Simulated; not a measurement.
**LiBr (Fm-3m):H_i (+1), local modes and isotope shifts**

Aim: the vibrational modes that H_i brings to LiBr (Fm-3m) at charge +1. Model: a cell of 54 host atoms with 1 H put in, relaxed beforehand.

Method: plane-wave PAW DFT, PBE; finite-displacement force constants among the atoms nearest to a defect, the others at rest.

### 1. Starting point

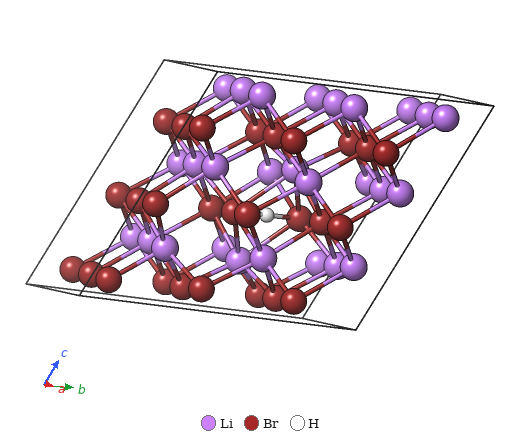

The cell as given, from a free direction (lithium purple, bromine red, hydrogen white).

The cell holds 55 atoms: 27 Li, 27 Br and 1 H. Cell: a = 11.686 Å, b = 11.686 Å, c = 11.686 Å, α = 60.0°, β = 60.0°, γ = 60.0°. It derives from LiBr (space group Fm-3m). Nearest the centre at fractional (0.417, 0.583, 0.583): Br28 at 1.21 Å, H55 at 1.35 Å, Li35 at 1.71 Å, Br16 at 2.83 Å, Br34 at 3.10 Å, Br12 at 3.10 Å, Br30 at 3.15 Å, Li51 at 3.18 Å. The cell carries charge +1.

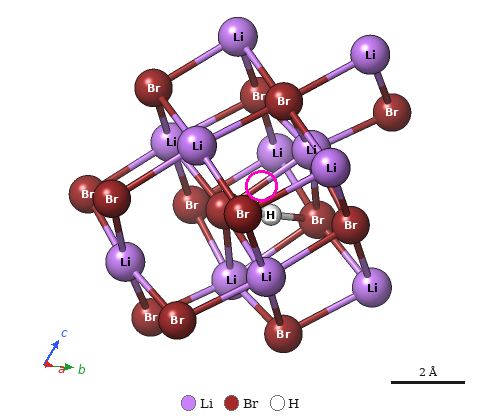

The atoms within 5 Å of the centre. A ring marks the centre wherever it is empty.

The cell's shortest repeat is 11.7 Å.

### 2. Vibrational modes, charge +1

Displacing only the atoms next to the defect is far cheaper than the whole cell and serves for modes that stay there; each atom costs up to six self-consistent solves.

The 5 atoms nearest to the defect's light atom are displaced in turn, the others stay at rest.

Input file phon.qp1/input.yaml:

```yaml
crystal:
  lattice:
    - [0.0, 8.26332067, 8.26332067]
    - [8.26332067, 0.0, 8.26332067]
    - [8.26332067, 8.26332067, 0.0]
  atoms:
    - { symbol: Li, position: [0.00158804245, -0.00180745893, 0.00149991147] }
    - { symbol: Br, position: [0.16558971154, 0.16022086681, 0.17273466115] }
    - { symbol: Li, position: [-0.01142232086, 0.0111736531, 0.32039357291] }
    - { symbol: Br, position: [0.16560922321, 0.16018613676, 0.5042606384] }
    - { symbol: Li, position: [-0.01135587085, 0.01111693005, 0.68262972843] }
    - { symbol: Br, position: [0.16778290785, 0.16660148346, 0.83421193904] }
    - { symbol: Li, position: [0.00305348927, 0.33472432326, 0.00037789618] }
    - { symbol: Br, position: [0.16599138386, 0.49759643437, 0.16959821943] }
    - { symbol: Li, position: [-5.749564e-05, 0.33144018787, 0.33577442791] }
    - { symbol: Br, position: [0.16724902443, 0.49859336549, 0.49864837395] }
    - { symbol: Li, position: [0.00307102918, 0.33469682117, 0.66479461014] }
    - { symbol: Br, position: [0.16726954746, 0.4986246717, 0.8382849374] }
    - { symbol: Li, position: [-0.00190754177, 0.66315695884, 0.00544574906] }
    - { symbol: Br, position: [0.16449987219, 0.835297473, 0.16447697444] }
    - { symbol: Li, position: [-0.00186645733, 0.66308759363, 0.33619711606] }
    - { symbol: Br, position: [0.1888070844, 0.81095237054, 0.50139391639] }
    - { symbol: Li, position: [-0.00577756247, 0.65807844597, 0.67529841237] }
    - { symbol: Br, position: [0.16450081379, 0.8352909656, 0.83847850127] }
    - { symbol: Li, position: [0.33664607256, 0.00163311885, -0.00232489227] }
    - { symbol: Br, position: [0.50018443879, 0.16469043727, 0.16900728625] }
    - { symbol: Li, position: [0.34175579539, 0.00547347075, 0.32784002955] }
    - { symbol: Br, position: [0.50252297721, 0.17094850283, 0.49888023697] }
    - { symbol: Li, position: [0.33657644664, 0.00162834929, 0.66694896037] }
    - { symbol: Br, position: [0.50253986925, 0.17089474709, 0.83052667573] }
    - { symbol: Li, position: [0.33150386369, 0.32955565612, 0.00558699885] }
    - { symbol: Br, position: [0.50354448667, 0.49623309531, 0.16464357412] }
    - { symbol: Li, position: [0.33148370882, 0.32962335759, 0.33621834984] }
    - { symbol: Br, position: [0.48051097082, 0.51919976097, 0.50166773959] }
    - { symbol: Li, position: [0.32636704985, 0.32531466531, 0.67556180036] }
    - { symbol: Br, position: [0.50357064146, 0.49620536924, 0.83853340611] }
    - { symbol: Li, position: [0.33392832834, 0.66583686368, 0.0015694385] }
    - { symbol: Br, position: [0.50121343831, 0.83249321456, 0.16474397701] }
    - { symbol: Li, position: [0.33383006252, 0.6659503544, 0.29873360804] }
    - { symbol: Br, position: [0.50118007383, 0.83248116163, 0.50440543246] }
    - { symbol: Li, position: [0.33388987501, 0.66578855296, 0.70444569486] }
    - { symbol: Br, position: [0.50219851127, 0.83378598323, 0.83339906859] }
    - { symbol: Li, position: [0.66507497692, -0.00326877532, 0.00276150142] }
    - { symbol: Br, position: [0.83398123923, 0.16581718003, 0.16289548023] }
    - { symbol: Li, position: [0.66503910333, -0.00326767811, 0.33837140751] }
    - { symbol: Br, position: [0.83386916109, 0.16590868835, 0.50151969313] }
    - { symbol: Li, position: [0.66831865412, -0.00020568552, 0.66740558655] }
    - { symbol: Br, position: [0.83397895691, 0.16581147644, 0.84009977893] }
    - { symbol: Li, position: [0.66640142403, 0.33337446889, 0.00159099061] }
    - { symbol: Br, position: [0.82881900509, 0.49726371027, 0.17259098798] }
    - { symbol: Li, position: [0.67923984395, 0.32054208789, 0.32031999778] }
    - { symbol: Br, position: [0.82885594523, 0.49726425814, 0.50416986466] }
    - { symbol: Li, position: [0.67913406111, 0.32066117907, 0.68267956595] }
    - { symbol: Br, position: [0.83507016517, 0.49961518205, 0.83408959125] }
    - { symbol: Li, position: [0.67012386354, 0.66822518969, -0.00244045539] }
    - { symbol: Br, position: [0.83319806352, 0.83198938726, 0.16882038083] }
    - { symbol: Li, position: [0.67443814839, 0.67344406337, 0.32748296392] }
    - { symbol: Br, position: [0.83954671572, 0.83420216306, 0.49875192521] }
    - { symbol: Li, position: [0.67014594972, 0.66821053618, 0.66694003581] }
    - { symbol: Br, position: [0.83958507192, 0.83418508641, 0.83027815977] }
    - { symbol: H, position: [0.33499035786, 0.66476275685, 0.50162408782] }
  host:
    repeats: [3, 3, 3]
    atoms:
      - { symbol: Li, position: [0.0, 0.0, 0.0] }
      - { symbol: Br, position: [0.5, 0.5, 0.5] }
total_charge: 1
basis:
  ecutwfc: 420
  xc_grid: 2
hamiltonian:
  xc: pbe
kpoints:
  mp_grid: { grid: [1, 1, 1] }
scf:
  occupations: { method: fermi_dirac, width: 0.01 }
  max_iter: 80
output: {}
checkpoint:
  read: "../qp1.relax_smeared.run"
  write: "../phon.qp1.run"
  compress: false
  write_wavefunctions: false
  write_every: 100000
phonons:
  supercell: [1, 1, 1]
  displaced_sites: [15, 27, 32, 34, 54]
```

The run is started by

```sh
> dft run input.yaml --threads 4 --pin off --max-ram 7536MiB --backend cpu --events-out ev --progress --plain --runs-dir out
```

Numbers of over 12 decimals in the logs are rounded to 6 here.

The program printed:

```text
[... repeated set-up lines and file paths are left out, and long positions are rounded to six places ...]
Engine: dft, aarch64-unknown-linux-gnu
Pseudopotentials: kind: paw
Pseudopotential: Li, paw, valence charge 3, recommended cutoff 420 eV (normal), Li.paw
Pseudopotential: Br, paw, valence charge 7, recommended cutoff 420 eV (normal), Br.paw
Pseudopotential: H, paw, valence charge 1, recommended cutoff 420 eV (normal), H.paw
Functional definition: PBE
  parameter kappa = 0.804
  parameter beta = 0.066725
  exchange = pbe_x(kappa = kappa, mu = beta*pi^2/3)
  correlation = pbe_c(beta = beta)
Crystal: 55 atoms, lattice volume = 1128.480 Å³
Basis set: ecut = 420 eV, 22123 PW (Γ), exchange–correlation on 160×160×160 points (8 copies of the dense FFT grid, shifted against one another)
Bands: 190, of which v1, the nominal top of the filled ones, is band 135 counted from 1 (134 counted from 0)
Symmetry: 1 space group operations
k-points: 1
Non-local potential: Li, projectors of the file, l = 0: 3, l = 1: 2, l = 2: 1
Non-local potential: Br, projectors of the file, l = 0: 2, l = 1: 2, l = 2: 2
Non-local potential: H, projectors of the file, l = 0: 2, l = 1: 1
PAW form: soft (Blöchl's): semilocal exchange-correlation on the pseudo side does not see the compensation charge
PAW one-centre angular grid: Li, 110 points (default); XC on 64 Gauss nodes
PAW one-centre angular grid: Br, 110 points (default); XC on 64 Gauss nodes
PAW one-centre angular grid: H, 110 points (default); XC on 64 Gauss nodes
Initial density: read from a saved state, or passed on in memory by an earlier SCF of this step, an earlier step, the calling program or the single point that the run made first
Initial wavefunctions: those read from a saved state, or passed on in memory by an earlier step or the calling program
Functional: x = pbe(κ = 0.804, μ = 0.219515), c = pbe(β = 0.066725)
iter 1 solved again at ethr=1.37e-11 eV; its pass at ethr=3.10e-3 eV (dr2=3.71e-8 eV) is discarded
SCF iter   1: F=—  HF=-80772.489850 eV  |F-HF|=—  |Δ(HF+E_count)|=         —  Δρ=1.51e-6  dr2=3.69e-8  ethr=1.37e-11  ⟨swp⟩=2.0  Hψ=530  notcnv=0
preconditioner: auto → Resta (q_TF=auto, 2.150 Å⁻¹)  ε∞=2.9  [insulator: Δε(μ)=4.513 eV  Ē_g=11.680 eV  σ=0.010 eV  W_gap=1.00  n_scr=168 (ndim 8)  ℏωp=16.2 eV  f_vac=0.000  D(μ)=0.00/eV (n_scr^D=0)  ε∞_Penn≈2.9]
SCF iter   2: F=—  HF=-80772.489850 eV  |F-HF|=—  |Δ(HF+E_count)|=   5.31e-9  Δρ=7.29e-7  dr2=6.67e-9  ethr=1.37e-11  ⟨swp⟩=2.0  Hψ=283  notcnv=0
SCF iter   3: F=—  HF=-80772.489850 eV  |F-HF|=—  |Δ(HF+E_count)|=   7.44e-9  Δρ=2.59e-7  dr2=1.01e-9  ethr=2.47e-12  ⟨swp⟩=2.0  Hψ=283  notcnv=0
SCF iter   4: F=-80772.489850 eV  HF=-80772.489850 eV  |F-HF|=0.00e0  |Δ(HF+E_count)|=   1.48e-9  Δρ=4.90e-8  dr2=2.11e-11  ethr=1.00e-12  ⟨swp⟩=4.0  Hψ=697  notcnv=0
SCF 1 converged in 4 iterations: F = -80772.489850 eV  dr2 = 2.11e-11
[...]
SCF 2 converged in 7 iterations: F = -80772.489840 eV  dr2 = 6.13e-13
[...]
SCF 3 converged in 8 iterations: F = -80772.489832 eV  dr2 = 5.16e-12
[...]
SCF 4 converged in 7 iterations: F = -80772.489839 eV  dr2 = 7.36e-13
[...]
SCF 5 converged in 8 iterations: F = -80772.489833 eV  dr2 = 5.26e-12
[...]
SCF 6 converged in 7 iterations: F = -80772.489846 eV  dr2 = 1.04e-12
[...]
SCF 7 converged in 8 iterations: F = -80772.489844 eV  dr2 = 2.85e-12
[...]
SCF 8 converged in 7 iterations: F = -80772.489843 eV  dr2 = 8.40e-13
[...]
SCF 9 converged in 8 iterations: F = -80772.489846 eV  dr2 = 3.67e-12
[...]
SCF 10 converged in 7 iterations: F = -80772.489843 eV  dr2 = 8.05e-13
[...]
SCF 11 converged in 8 iterations: F = -80772.489845 eV  dr2 = 3.55e-12
[...]
SCF 12 converged in 7 iterations: F = -80772.489849 eV  dr2 = 7.93e-13
[...]
SCF 13 converged in 8 iterations: F = -80772.489849 eV  dr2 = 3.32e-12
[...]
SCF 14 converged in 7 iterations: F = -80772.489845 eV  dr2 = 8.89e-13
[...]
SCF 27 converged in 8 iterations: F = -80772.489840 eV  dr2 = 4.92e-12
[...]
SCF 28 converged in 7 iterations: F = -80772.489839 eV  dr2 = 8.28e-13
[...]
SCF 29 converged in 8 iterations: F = -80772.489832 eV  dr2 = 5.13e-12
[...]
SCF 30 converged in 7 iterations: F = -80772.489846 eV  dr2 = 1.03e-12
[...]
SCF 31 converged in 8 iterations: F = -80772.489844 eV  dr2 = 3.69e-12
SCF converged after 4 iterations
Free energy (F): -80772.489850 eV
Harris-Foulkes:  -80772.489850 eV  (|F-HF|=0.00e0)
Internal energy: -80772.489850 eV  (E = F + TS)
E sigma→0 (E₀):  -80772.489850 eV
Fermi energy:    4.325914 eV
--- Per-component energies (eV) ---
  E_band       = -2761.468999
  E_kinetic    = 4216.702890
  E_local      = -8505.242763  (includes V_loc(G=0)·N_el)
  E_nonlocal   = 1002.218891
  E_hartree    = 2191.111646
  E_xc         = -7455.287923
  E_vxc        = -3200.391534  (∫ρ·V_xc dr)
  E_paw        = -61225.464381  (= ΣΔE_a)
  E_vpaw       = -656.979181  (= ΣTr[D̂ρ^β])
  E_aug_tail   = -0.000684  (compensation charges beyond the density's cutoff)
  E_ewald      = -10996.527526
  E_smearing   = -0.000000  (= −TS)
  E_closure    = 0.000000  (closes the sum)
  E_deformation_potential = 10.549245  (in the stress; not in F)
  Σ components = -80772.489850   (vs F -80772.489850, Δ=0.00e0)
--- Forces (eV/Å), atoms counted from 1 ---
  atom   1  Li     0.00012787    -0.00044795    -0.00008346
  atom   2  Br     0.00071727     0.00013021    -0.00008977
  [... 9 atoms left out ...]
  atom  12  Br     0.00016747    -0.00028461    -0.00119587
  [... 3 atoms left out ...]
  atom  16  Br     0.00163326     0.00121739     0.00030745
  [... 11 atoms left out ...]
  atom  28  Br    -0.00151472     0.00137473     0.00046113
  atom  29  Li     0.00045513    -0.00018064     0.00001145
  atom  30  Br     0.00063651     0.00021167    -0.00015591
  [... 3 atoms left out ...]
  atom  34  Br     0.00020603    -0.00088543     0.00053931
  atom  35  Li     0.00026951     0.00071485     0.00018980
  [... 11 atoms left out ...]
  atom  47  Li    -0.00049182     0.00130175    -0.00015891
  [... 3 atoms left out ...]
  atom  51  Li     0.00037598    -0.00016064     0.00007113
  [... 3 atoms left out ...]
  atom  55  H      0.00102918    -0.00355282    -0.00018204
  max |Σ_I F_I| component: 3.60e-6 eV/Å
--- Band table (eV) ---
  k-point 0: bands = ["-42.4491", "-42.4491", "-42.4179", "-42.4176", [... 182 left out ...] "11.1727", "11.2359", "11.2430", "11.2452"]
--- Phonons: 30 displaced members + reference (amplitude 0.0025 Å, Σ member SCF iterations 226) ---
  symmetry images taken by strict's conditions (phonons.symmetry_images: auto; settled by no image being taken that strict refuses)
  force constants formed among 5 of 55 sites (Br 15, Br 27, Li 32, Li 34, H 54); the other 50 at rest. The modes move the named sites alone.
  the frequencies, the zero-point energy and the sums are of the block with the acoustic sum rule laid on its rows. Row sums over every site: 9.8e-5 eV/Å² at the most
  transpose residual: 7.8e-5 eV/Å²
  largest component of a force at the reference: 3.6e-3 eV/Å on a named site, 2.0e-3 eV/Å on a site at rest
  frequencies among the named sites at Γ of the cell (cm⁻¹): 40.45 63.65 66.29 68.29 73.05 142.45 144.76 205.14 248.58 260.06 266.14 284.95 644.55 769.49 983.42
  unstable modes among the named sites: 0
  frequencies as built, with no sum rule (cm⁻¹): 40.45 63.65 66.28 68.29 73.05 142.43 144.75 205.14 248.58 260.06 266.14 284.95 644.55 769.50 983.41
  zero-point energy: 0.264164 eV/cell   skipped modes (ω ≤ 0): 0
  not written: the harmonic force-constant file, the file of eigenvectors (these modes' are written with the force constants), the density of states and the dispersion, which are of every site
```

Wall time 2.5 min (4 threads of Arm Neoverse V1, shared host); peak memory 1.1 GiB.

Reading the cycles: dr2 is the Hartree energy of the density residual (eV), the measure of convergence; HF is the Harris–Foulkes estimate of the energy, which meets the free energy F at convergence.

Frequencies (cm⁻¹): 40, 64, 66, 68, 73, 142, 145, 205, 249, 260, 266, 285, 645, 769, 983.

The highest modes, neighbours within 0.3 cm⁻¹ together, with the atoms that hold the largest share of the mass-weighted motion:

```tsv
mode (cm⁻¹)	modes	mostly on	share
983	1	H55	0.98
769	1	H55	0.98
645	1	H55	0.99
285	1	2 Li atoms	1.00
266	1	2 Li atoms	1.00
260	1	2 Li atoms	0.98
249	1	2 Li atoms	0.98
205	1	2 Br atoms	1.00
145	1	2 Li atoms	1.00
142	1	2 Li atoms	1.00
73	1	2 Br atoms	0.99
68	1	2 Br atoms	0.99
```

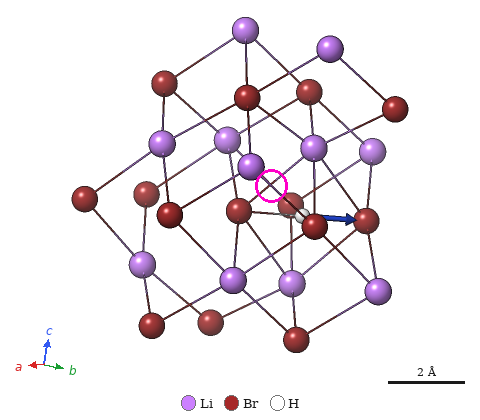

Displacements in the mode at 983 cm⁻¹; arrows are exaggerated. A ring marks the centre wherever it is empty.

The same force constants with one atom's mass changed (harmonic; one of equivalent atoms and modes; a selection: the three modes with most weight on each atom were tried, and rows pass where the shift fits the atom's share). 0.113 u is the muon, whose zero-point motion makes the harmonic value poor.

```tsv
atom	mass (u)	new mass (u)	mode (cm⁻¹)	with the new mass (cm⁻¹)	old over new
H55	1.008	0.113	983	2902	0.339
H55	1.008	0.113	770	2279	0.338
H55	1.008	0.113	644	1915	0.337
H55	1.008	2.014	983	704	1.396
H55	1.008	2.014	770	549	1.401
H55	1.008	2.014	644	458	1.408
H55	1.008	3.016	983	583	1.686
H55	1.008	3.016	770	453	1.698
H55	1.008	3.016	644	376	1.716
Li35	6.940	6.015	285	298	0.957
```

### 3. Results

| Property | Result |
| --- | --- |
| atoms displaced | 5 |
| highest modes | 983, 769, 645, 285 cm⁻¹ |
| highest mode lies on | H55, share 0.98 |

What this shows: The highest mode among the displaced atoms lies at 983 cm⁻¹, with a share of 0.98 on H55. More than 3 % above the host's highest zone-centre mode (321 cm⁻¹, from a linear-response run of the host's unit cell, which may be at another functional or a lower cutoff, so it is good to some per cent) lie 983 cm⁻¹ (H55), 769 cm⁻¹ (H55), 645 cm⁻¹ (H55). A mode above the host's spectrum can't spread into the crystal, and holding atoms can only lower the highest mode, so that one is local unless the host has higher modes off the zone centre. In the relaxed cell the nearest neighbours of H55 are Br28 at 1.70 Å, Br16 at 1.71 Å and Li35 at 2.37 Å. Deuterium moves the 983 cm⁻¹ mode to 704 cm⁻¹, a ratio of 1.396 against √2 = 1.414 for a hydrogen on a fixed wall. Limits: harmonic modes at zero temperature, the far atoms held, one cell of 55 atoms sampled at the zone centre, and PBE's own bond lengths, which move frequencies by a few per cent.

[Logs are printed without paths, hosts, clocks, repeated set-up lines and the standing remarks that a program may print on its own settings, such as how far it seeks lower states.]

[Hosts, paths, dates, database ids (printed as entryN), source tags and the programs' standing remarks are cut or masked in the printed files.]

[For some hosts the program warned that the k-mesh of the response run may be too coarse for force constants and the static dielectric constant; such warnings are not shown here.]
